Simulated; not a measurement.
# The hydrogen on a lattice site H_P in BP (F-43m) at charge +2

Wanted: the geometry of H_P at charge +2 in BP (F-43m), and the states that it brings. We take a cell of 54 host atoms with 1 P taken out and 1 H put in.

Method: plane-wave PAW DFT, r2SCAN and PBEsol; relaxation and single points of a defect supercell at fixed charge in a uniform background.

## (1) Starting point

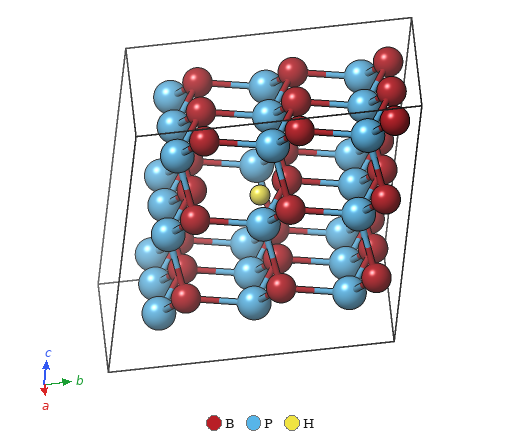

The cell as given, slightly off an axis (boron red, phosphorus blue, hydrogen yellow).

The cell holds 54 atoms: 27 B, 26 P and 1 H. Cell: a = 9.623 Å, b = 9.623 Å, c = 9.623 Å, α = 60.0°, β = 60.0°, γ = 60.0°. It derives from BP (space group F-43m). Nearest the centre at fractional (0.250, 0.583, 0.583): H10 at 0.00 Å, B35 at 1.96 Å, B29 at 1.96 Å, B17 at 1.96 Å, B33 at 1.96 Å, P28 at 3.21 Å, P14 at 3.21 Å, P6 at 3.21 Å. The cell carries charge +2.

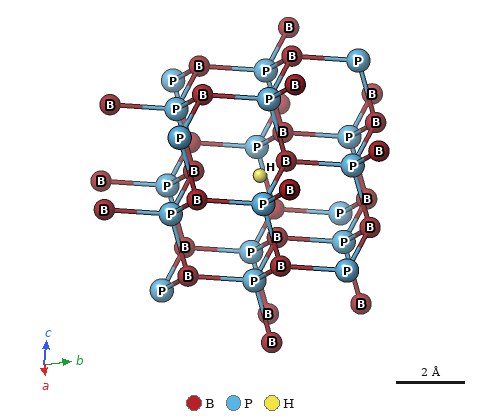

The atoms within 5 Å of the centre.

Coordinates:

```xyz
54
Lattice="0.0000 6.8046 6.8046 6.8046 0.0000 6.8046 6.8046 6.8046 0.0000" Properties=species:S:1:pos:R:3 pbc="T T T"
B     0.0000    0.0000    0.0000
P     3.4023    3.4023    3.4023
B     2.2682    2.2682    0.0000
P     5.6705    5.6705    3.4023
B     4.5364    4.5364    0.0000
P     7.9386    7.9386    3.4023
B     2.2682    0.0000    2.2682
P     5.6705    3.4023    5.6705
B     4.5364    2.2682    2.2682
H     7.9386    5.6705    5.6705
B     6.8046    4.5364    2.2682
P    10.2068    7.9386    5.6705
B     4.5364    0.0000    4.5364
P     7.9386    3.4023    7.9386
B     6.8046    2.2682    4.5364
P    10.2068    5.6705    7.9386
B     9.0727    4.5364    4.5364
P    12.4750    7.9386    7.9386
B     0.0000    2.2682    2.2682
P     3.4023    5.6705    5.6705
B     2.2682    4.5364    2.2682
P     5.6705    7.9386    5.6705
B     4.5364    6.8046    2.2682
P     7.9386   10.2068    5.6705
B     2.2682    2.2682    4.5364
P     5.6705    5.6705    7.9386
B     4.5364    4.5364    4.5364
P     7.9386    7.9386    7.9386
B     6.8046    6.8046    4.5364
P    10.2068   10.2068    7.9386
B     4.5364    2.2682    6.8046
P     7.9386    5.6705   10.2068
B     6.8046    4.5364    6.8046
P    10.2068    7.9386   10.2068
B     9.0727    6.8046    6.8046
P    12.4750   10.2068   10.2068
B     0.0000    4.5364    4.5364
P     3.4023    7.9386    7.9386
B     2.2682    6.8046    4.5364
P     5.6705   10.2068    7.9386
B     4.5364    9.0727    4.5364
P     7.9386   12.4750    7.9386
B     2.2682    4.5364    6.8046
P     5.6705    7.9386   10.2068
B     4.5364    6.8046    6.8046
P     7.9386   10.2068   10.2068
B     6.8046    9.0727    6.8046
P    10.2068   12.4750   10.2068
B     4.5364    4.5364    9.0727
P     7.9386    7.9386   12.4750
B     6.8046    6.8046    9.0727
P    10.2068   10.2068   12.4750
B     9.0727    9.0727    9.0727
P    12.4750   12.4750   12.4750
```

Screening for the image-charge correction: ε∞ = 9.31, ε0 = 9.42, computed on the host (DFPT, PBEsol, on the r2SCAN cell), and a cell off the functional's own equilibrium shifts the ionic part.

The cell's shortest repeat is 9.6 Å.

## (2) Geometry, r2SCAN

Each atom starts 0.05 Å or so off its site in a random direction: a symmetric start keeps its symmetry, and would miss off-centre moves and Jahn–Teller distortions. Forces are taken on a 2×2×2 shifted mesh. The cell holds 2 electrons fewer than the neutral one, with a uniform background that keeps it neutral on the whole.

qp2.relax/input.yaml reads:

```yaml
crystal:
  lattice:
    - [0.0, 2.26818541, 2.26818541]
    - [2.26818541, 0.0, 2.26818541]
    - [2.26818541, 2.26818541, 0.0]
  atoms:
    - { symbol: B, position: [0.0, 0.0, 0.0] }
    - { symbol: P, position: [0.75, 0.75, 0.75] }
  supercell: [3, 3, 3]
  defects: [{ substitution: { at: 9, symbol: H } }]
total_charge: 2
basis:
  ecutwfc: 500
  xc_grid: 2
hamiltonian:
  xc: r2scan
  pseudopotentials: { kind: paw, paw: { folder: soft_1 } }
kpoints:
  mp_grid: { grid: [2, 2, 2], shift: [0.5, 0.5, 0.5] }
scf:
  occupations: { method: fixed }
  max_iter: 80
output:
  forces: true
  charged_corrections: { epsilon: 9.31, static_epsilon: 9.42 }
relax:
  f_tol: 0.02
  max_steps: 80
  random_displacement: { amplitude: 0.05, seed: 3560 }
checkpoint:
  write: "../qp2.relax.run"
  compress: false
  write_wavefunctions: true
  write_every: 100000
```

On the command line:

```console
> dft run input.yaml --threads 4 --pin off --max-ram 7536MiB --backend cpu --events-out ev --progress --plain --runs-dir out
```

Numbers of over 12 decimals in the logs are rounded to 6 here.

Output:

```text
[... repeated set-up lines and file paths are left out, and long positions are rounded to six places ...]
Engine: dft, aarch64-unknown-linux-gnu
Pseudopotentials: kind: paw
Pseudopotential: B, paw, valence charge 3, recommended cutoff 500 eV (meta_gga), soft_1/B.paw
Pseudopotential: P, paw, valence charge 5, recommended cutoff 500 eV (meta_gga), soft_1/P.paw
Pseudopotential: H, paw, valence charge 1, recommended cutoff 500 eV (meta_gga), soft_1/H.paw
Functional definition: r2SCAN
  parameter k0 = 0.174
  parameter k1 = 0.065
  parameter a1 = 4.9479
  exchange = r2scan_x(k0 = k0, k1 = k1, a1 = a1)
  correlation = r2scan_c
Crystal: 54 atoms, lattice volume = 630.129 Å³
Basis set: ecut = 500 eV, 16049 PW (Γ), exchange–correlation on 144×144×144 points (8 copies of the dense FFT grid, shifted against one another)
Bands: 159, of which v1, the nominal top of the filled ones, is band 105 counted from 1 (104 counted from 0)
Symmetry: 1 space group operations
k-points: 4 of 8 (time reversal used)
Non-local potential: B, projectors of the file, l = 0: 2, l = 1: 2, l = 2: 1
Non-local potential: P, projectors of the file, l = 0: 2, l = 1: 2, l = 2: 1
Non-local potential: H, projectors of the file, l = 0: 2, l = 1: 1
PAW form: soft (Blöchl's): semilocal exchange-correlation on the pseudo side does not see the compensation charge
PAW frozen core: B, regenerated for the run's functional (the file was generated under x = pbe(κ = 0.804, μ = 0.219515), c = pbe(β = 0.066725))
PAW frozen core: P, regenerated for the run's functional (the file was generated under x = pbe(κ = 0.804, μ = 0.219515), c = pbe(β = 0.066725))
PAW one-centre angular grid: B, 302 points (default); XC on 223 of its mesh's 2233 points in the sphere
PAW one-centre angular grid: P, 302 points (default); XC on 160 Gauss nodes
PAW one-centre angular grid: H, 302 points (default); XC on 160 Gauss nodes
Initial density: superposition of atomic densities (chi_scale 0.1, normalization cell), built separately for each of the 2 bonded fragments (scf.initial_density.interfragment_charge_transfer: auto; true builds it for the cell as a whole; [...]
Initial wavefunctions: pseudopotential atomic-orbital guess
Functional: x = r2scan, c = r2scan; τ floored in thin density (d = 2e-4 eV/Å³)
SCF iter   1: F=—  HF=-24028.635865 eV  |F-HF|=—  |Δ(HF+E_count)|=         —  Δρ=8.57e-2  dr2=5.18e1  dr2_τ=5.24e0  ethr=3.10e-3  ⟨swp⟩=5.8  Hψ=2433  notcnv=0  defer=198
preconditioner: auto → Resta (q_TF=auto, 2.272 Å⁻¹)  ε∞=4.4  [insulator: Δε(μ)=1.008 eV  Ē_g=11.544 eV  n_scr=136 (ndim 8)  ℏωp=21.4 eV  f_vac=0.000  ε∞_Penn≈4.4]
SCF iter   2: F=—  HF=-24019.024245 eV  |F-HF|=—  |Δ(HF+E_count)|=    9.61e0  Δρ=4.28e-2  dr2=1.11e1  dr2_τ=2.35e-1  ethr=3.10e-3  ⟨swp⟩=3.0  Hψ=1111  notcnv=0  defer=206
SCF iter   3: F=—  HF=-24017.946075 eV  |F-HF|=—  |Δ(HF+E_count)|=    1.08e0  Δρ=8.62e-3  dr2=5.07e-1  dr2_τ=2.06e-2  ethr=3.10e-3  ⟨swp⟩=2.0  Hψ=751  notcnv=0  defer=204
SCF iter   4: F=—  HF=-24017.976968 eV  |F-HF|=—  |Δ(HF+E_count)|=   3.09e-2  Δρ=1.60e-3  dr2=1.51e-2  dr2_τ=9.26e-4  ethr=2.41e-4  ⟨swp⟩=2.5  Hψ=871  notcnv=0  defer=207
SCF iter   5: F=—  HF=-24017.982652 eV  |F-HF|=—  |Δ(HF+E_count)|=   5.68e-3  Δρ=4.17e-4  dr2=2.57e-3  dr2_τ=8.99e-5  ethr=7.21e-6  ⟨swp⟩=3.2  Hψ=890  notcnv=0  defer=208
SCF iter   6: F=—  HF=-24017.982360 eV  |F-HF|=—  |Δ(HF+E_count)|=   2.92e-4  Δρ=1.08e-4  dr2=1.44e-4  dr2_τ=4.26e-6  ethr=1.22e-6  ⟨swp⟩=2.5  Hψ=870  notcnv=0  defer=208
SCF iter   7: F=-24017.982358 eV  HF=-24017.982359 eV  |F-HF|=1.01e-6  |Δ(HF+E_count)|=   1.67e-6  Δρ=2.38e-5  dr2=3.58e-6  dr2_τ=1.42e-7  ethr=4.76e-9  ⟨swp⟩=3.8  Hψ=2425  notcnv=0
SCF 1 converged in 7 iterations: F = -24017.982358 eV  dr2 = 3.58e-6
  greatest PAW one-centre occupation: 0.763 electrons in one spin orbital (limit 2), on the P atom at site 13 (counted from 0), in its partial waves of l = 0
relax step   1: F+E_penalty+E_count = -24017.98235751 eV  Δ(F+E_penalty+E_count) = +0.000e0 eV  max|allowed force component| = 1.750e0 eV/Å  Δτ_max = 0.0000 Å  (7 SCF iters, dr2 threshold 1.00e-5 eV, accepted)
[... the SCF cycles and remarks between the steps are left out from here to the last step ...]
relax step   2: F+E_penalty+E_count = -24019.69176381 eV  Δ(F+E_penalty+E_count) = -1.709e0 eV  max|allowed force component| = 1.020e0 eV/Å  Δτ_max = 0.1933 Å  (6 SCF iters, dr2 threshold 1.00e-4 eV, accepted)
relax step   3: F+E_penalty+E_count = -24020.19503518 eV  Δ(F+E_penalty+E_count) = -5.033e-1 eV  max|allowed force component| = 6.591e-1 eV/Å  Δτ_max = 0.1942 Å  (5 SCF iters, dr2 threshold 6.50e-5 eV, accepted)
relax step   4: F+E_penalty+E_count = -24020.52285642 eV  Δ(F+E_penalty+E_count) = -3.278e-1 eV  max|allowed force component| = 9.384e-1 eV/Å  Δτ_max = 0.1978 Å  (5 SCF iters, dr2 threshold 1.00e-4 eV, accepted)
relax step   5: F+E_penalty+E_count = -24020.81534278 eV  Δ(F+E_penalty+E_count) = -2.925e-1 eV  max|allowed force component| = 4.735e-1 eV/Å  Δτ_max = 0.1960 Å  (5 SCF iters, dr2 threshold 1.00e-4 eV, accepted)
relax step   6: F+E_penalty+E_count = -24020.85731225 eV  Δ(F+E_penalty+E_count) = -4.197e-2 eV  max|allowed force component| = 1.118e0 eV/Å  Δτ_max = 0.1950 Å  (5 SCF iters, dr2 threshold 5.71e-5 eV, accepted)
relax step   7: F+E_penalty+E_count = -24020.94211157 eV  Δ(F+E_penalty+E_count) = -8.480e-2 eV  max|allowed force component| = 1.229e-1 eV/Å  Δτ_max = 0.1063 Å  (4 SCF iters, dr2 threshold 1.00e-4 eV, accepted)
relax step   8: F+E_penalty+E_count = -24020.94413891 eV  Δ(F+E_penalty+E_count) = -2.027e-3 eV  max|allowed force component| = 1.137e-2 eV/Å  Δτ_max = 0.0121 Å  (4 SCF iters, dr2 threshold 9.44e-7 eV, accepted)
iter 1 solved again at ethr=3.55e-10 eV; its pass at ethr=3.10e-3 eV (dr2=7.45e-7 eV) is discarded
SCF iter   1: F=—  HF=-24020.944139 eV  |F-HF|=—  |Δ(HF+E_count)|=         —  Δρ=9.28e-6  dr2=7.44e-7  dr2_τ=2.22e-8  ethr=3.55e-10  ⟨swp⟩=1.0  Hψ=1504  notcnv=0  defer=207
SCF iter   2: F=—  HF=-24020.944139 eV  |F-HF|=—  |Δ(HF+E_count)|=   1.82e-7  Δρ=5.99e-6  dr2=2.73e-7  dr2_τ=3.01e-9  ethr=3.54e-10  ⟨swp⟩=1.2  Hψ=467  notcnv=0  defer=207
SCF iter   3: F=-24020.944139 eV  HF=-24020.944139 eV  |F-HF|=4.42e-9  |Δ(HF+E_count)|=   1.60e-7  Δρ=1.13e-6  dr2=1.92e-8  dr2_τ=1.04e-9  ethr=4.76e-11  ⟨swp⟩=5.0  Hψ=1917  notcnv=0
SCF 9 converged in 3 iterations: F = -24020.944139 eV  dr2 = 1.92e-8
relax step   9: F+E_penalty+E_count = -24020.94413911 eV  Δ(F+E_penalty+E_count) = -2.059e-7 eV  max|allowed force component| = 1.142e-2 eV/Å  Δτ_max = 0.0000 Å  (3 SCF iters, accepted)
NSCF: frozen V_eff on 4 k-points
the band table was solved once a step of the walk had ended and its energy, with any forces and stress, was formed, with the checks that follow a solve (3979 applications of the Hamiltonian). They found nothing against the state; [...]
iter 1 solved again at ethr=9.20e-12 eV; its pass at ethr=3.10e-3 eV (dr2=1.93e-8 eV) is discarded
SCF iter   1: F=—  HF=-24020.944139 eV  |F-HF|=—  |Δ(HF+E_count)|=         —  Δρ=1.13e-6  dr2=1.92e-8  dr2_τ=1.04e-9  ethr=9.20e-12  ⟨swp⟩=1.0  Hψ=1768  notcnv=0
SCF iter   2: F=-24020.944139 eV  HF=-24020.944139 eV  |F-HF|=1.33e-9  |Δ(HF+E_count)|=  4.55e-10  Δρ=6.98e-7  dr2=5.51e-9  dr2_τ=7.27e-11  ethr=9.12e-12  ⟨swp⟩=3.0  Hψ=1367  notcnv=0
SCF 10 converged in 2 iterations: F = -24020.944139 eV  dr2 = 5.51e-9
NSCF: frozen V_eff on 4 k-points
the band table was solved once a step of the walk had ended and its energy, with any forces and stress, was formed, with the checks that follow a solve (2455 applications of the Hamiltonian). They found nothing against the state; [...]
SCF converged after 2 iterations
Free energy (F): -24020.944139 eV
Harris-Foulkes:  -24020.944139 eV  (|F-HF|=1.33e-9)
Internal energy: -24020.944139 eV  (E = F + TS)
E sigma→0 (E₀):  -24020.944139 eV
Fermi energy:    8.453260 eV
--- Per-component energies (eV) ---
  E_band       = 425.954089
  E_kinetic    = 3160.027896
  E_local      = -1854.045116  (includes V_loc(G=0)·N_el)
  E_nonlocal   = 1018.019480
  E_hartree    = 547.452064
  E_xc         = -2656.415876
  E_vxc        = -2854.387743  (∫ρ·V_xc dr)
  E_paw        = -16865.223516  (= ΣΔE_a)
  E_vpaw       = -268.022288  (= ΣTr[D̂ρ^β])
  E_aug_tail   = -0.000068  (compensation charges beyond the density's cutoff)
  E_vtau       = 129.458589  (kinetic-family band-sum trace: ∫τ·v_τ [+ j·A + Jᵃ·Aᵃ] dr)
  E_ewald      = -7367.899165
  E_core_change = -2.859838  (= ΣΔE_core)
  E_smearing   = -0.000000  (= −TS)
  E_closure    = 0.000000  (closes the sum)
  E_deformation_potential = 31.819051  (in the stress; not in F)
  Σ components = -24020.944139   (vs F -24020.944139, Δ=0.00e0)
--- Forces (eV/Å), atoms counted from 1 ---
  atom   1  B     -0.00109192    -0.00021075    -0.00025559
  atom   2  P     -0.00035592    -0.00045138    -0.00106192
  [... 5 atoms left out ...]
  atom   8  P      0.00413579     0.00423071    -0.00375927
  [... 1 atom left out ...]
  atom  10  H     -0.00865502    -0.00827179    -0.01140649
  [... 3 atoms left out ...]
  atom  14  P      0.00167227    -0.00320102     0.00451894
  [... 1 atom left out ...]
  atom  16  P     -0.00661352     0.00633598    -0.00399223
  atom  17  B      0.00838820    -0.00438724    -0.00326432
  [... 4 atoms left out ...]
  atom  22  P     -0.00337517     0.00397052     0.00522721
  [... 3 atoms left out ...]
  atom  26  P     -0.00341916     0.00192440     0.00459332
  [... 2 atoms left out ...]
  atom  29  B     -0.00468438     0.00742940    -0.00324282
  [... 3 atoms left out ...]
  atom  33  B     -0.00501324    -0.00569723     0.00424478
  [... 1 atom left out ...]
  atom  35  B      0.00668963     0.00542433     0.00778578
  [... 19 atoms left out ...]
  max |Σ_I F_I| component: 3.66e-3 eV/Å
--- Charged-cell corrections in eV (Makov–Payne, q = +2.000 e, ε = 9.420) ---
  F (periodic)     = -24020.944139  (uncorrected; the corrections below are reported, never added to it)
  E_corr1          = +1.029977  (monopole, q²α_M/2εL)
  F Makov-Payne    = -24019.914163  (F + E_corr1; no measured alignment; for a localised charge, not one spread in a band: unchecked)
  no potential alignment in this run, which stands beside a crystal: run the host's input off dft write-host-input, and read the two finished runs by dft place-levels (neither reads a slab, a wire or a sheet, whose cell leaves a vacuum)
--- Band table (eV) ---
  k-point 0: bands = ["-7.1762", "-6.1707", "-5.5824", "-5.5822", [... 151 left out ...] "15.0671", "15.4999", "15.5156", "15.5157"]
  k-point 1: bands = ["-6.8443", "-6.4995", "-6.1435", "-5.8938", [... 151 left out ...] "15.2779", "15.3572", "15.3607", "15.4845"]
  [... further k-points left out ...]
--- Relaxed structure (9 steps of the walk, 9 accepted, 0 SCFs on fresh bases) ---
  F+E_penalty+E_count = -24020.94413911 eV   max|allowed force component| = 1.142e-2 eV/Å
  atoms:
    - { symbol: B, position: [-0.001123, 0.000580, 1.026475170670698e-5] }
    - { symbol: P, position: [0.248881, 0.250435, 0.249845] }
    [... 5 atoms left out ...]
    - { symbol: P, position: [0.246724, 0.581509, 0.251309] }
    [... 1 atom left out ...]
    - { symbol: H, position: [0.280436, 0.615260, 0.614338] }
    [... 3 atoms left out ...]
    - { symbol: P, position: [0.247068, 0.920456, 0.251579] }
    [... 1 atom left out ...]
    - { symbol: P, position: [0.248845, 0.916528, 0.583057] }
    - { symbol: B, position: [-0.045871, 0.682306, 0.681750] }
    [... 4 atoms left out ...]
    - { symbol: P, position: [0.585653, 0.252140, 0.581303] }
    [... 3 atoms left out ...]
    - { symbol: P, position: [0.585672, 0.581851, 0.251581] }
    [... 2 atoms left out ...]
    - { symbol: B, position: [0.347528, 0.288906, 0.681758] }
    [... 3 atoms left out ...]
    - { symbol: B, position: [0.347560, 0.682338, 0.288329] }
    [... 1 atom left out ...]
    - { symbol: B, position: [0.333241, 0.668027, 0.667410] }
    [... 19 atoms left out ...]
```

Elapsed: 3.2 min, on 4 threads of Arm Neoverse V1, shared host; peak memory 2.9 GiB.

The steps of the relaxation:

| step | energy less that of the first step (eV) | largest force component (eV/Å) |
| --- | --- | --- |
| 1 | 0.0000 | 1.7496 |
| 2 | -1.7094 | 1.0200 |
| 3 | -2.2127 | 0.6591 |
| 4 | -2.5405 | 0.9384 |
| 5 | -2.8330 | 0.4735 |
| 6 | -2.8750 | 1.1178 |
| 7 | -2.9598 | 0.1229 |
| 8 | -2.9618 | 0.0114 |
| 9 | -2.9618 | 0.0114 |

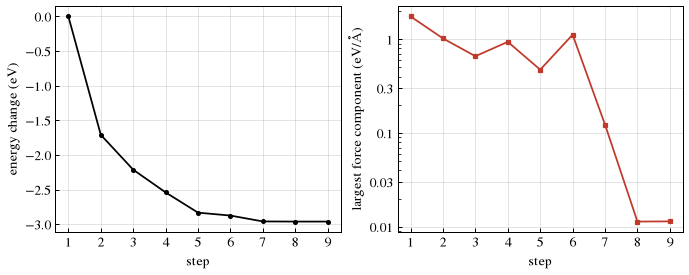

Energy and largest force along the relaxation.

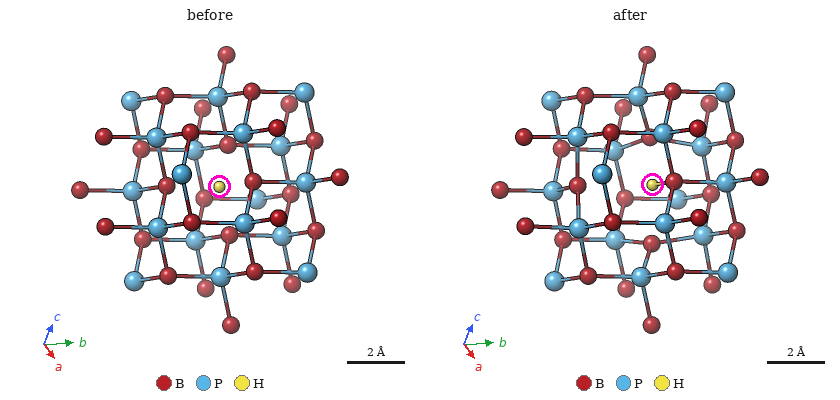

Before and after: the atoms that start within 5 Å of the centre. H10, which moves most, is ringed if it is among them.

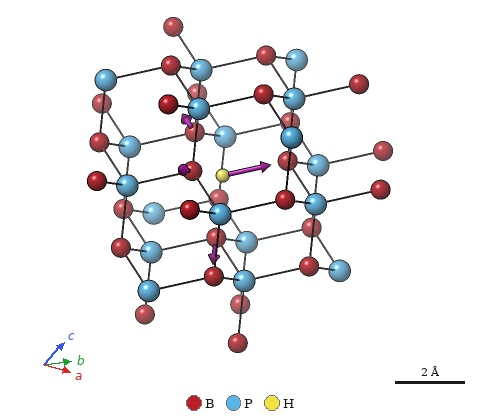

Displacements in the relaxation from the typed sites near the centre, exaggerated, the mean shift taken out; the longest in the cell stands for 0.73 Å.

The atoms that moved most (Å, from the sites as typed, ahead of the random displacement, the mean shift of all atoms taken out):

| atom | dx | dy | dz | length |
| --- | --- | --- | --- | --- |
| H10 | 0.420 | 0.420 | 0.422 | 0.729 |
| B29 | -0.207 | 0.201 | -0.208 | 0.356 |
| B33 | -0.207 | -0.207 | 0.202 | 0.356 |
| B17 | 0.201 | -0.207 | -0.208 | 0.356 |
| P46 | -0.037 | -0.011 | -0.011 | 0.040 |
| P4 | -0.011 | -0.037 | -0.011 | 0.040 |
| P8 | -0.011 | -0.011 | -0.037 | 0.040 |
| P26 | -0.007 | 0.029 | 0.004 | 0.030 |

The largest force component ends at 0.0114 eV/Å, within the tolerance of 0.02 eV/Å. The energy fell by 2.96 eV, counted from the randomly displaced start.

Neighbours of H10 at the end:

| atom | distance (Å) |
| --- | --- |
| B35 | 1.246 |
| P16 | 2.632 |
| P28 | 2.632 |
| P12 | 2.633 |
| B33 | 2.654 |
| B17 | 2.656 |
| B29 | 2.656 |
| P14 | 3.292 |
| P26 | 3.293 |
| P52 | 3.294 |
| P22 | 3.294 |
| P48 | 3.296 |
| P6 | 3.296 |

Among the atoms that came to bonding distance: B35–H10 1.25 Å (from 1.96).

[end of part 1 of 2]

[Logs are printed without paths, hosts, clocks, repeated set-up lines and the standing remarks that a program may print on its own settings, such as how far it seeks lower states.]

[Hosts, paths, dates, database ids (printed as entryN), source tags and the programs' standing remarks are cut or masked in the printed files.]

[A defect's name tells the site on which it was built; relaxed atoms can leave that site.]

[For some hosts the program warned that the k-mesh of the response run may be too coarse for force constants and the static dielectric constant; such warnings are not shown here.]
